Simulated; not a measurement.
# Relaxation around a Mg vacancy in MgB₂C₂

A Mg vacancy in MgB₂C₂, a crystal with space group Pnnm: charge state −1, in a supercell of 59 atoms whose total spin moment was set to 1 μB. The atoms were relaxed with PBEsol.

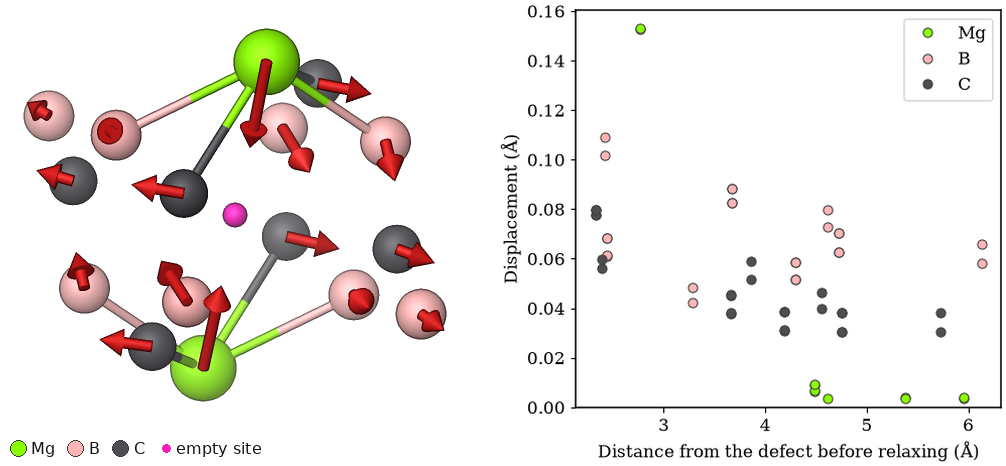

Left: the surroundings of the defect before relaxing, with arrows 10 times as long as the displacements. Right: how far each atom moves.

The nearest neighbours of the empty site are six C and six B. Some of them move toward it and others away: C from 2.33–2.39 Å to 2.35–2.45 Å; B from 2.42–2.44 Å to 2.34–2.43 Å. Most of their motion is sideways. The largest displacement is 0.15 Å; beyond 4.1 Å, half the shortest distance between a defect and its periodic image, no atom moves by more than 0.08 Å.

Run time: 41 s on 4 threads of Arm Neoverse V1, shared host (relaxation of atoms, PBEsol, spin-polarised, Mg11B24C24, 59 atoms, charge -1, k-mesh 1×1×1, cutoff 420 eV).
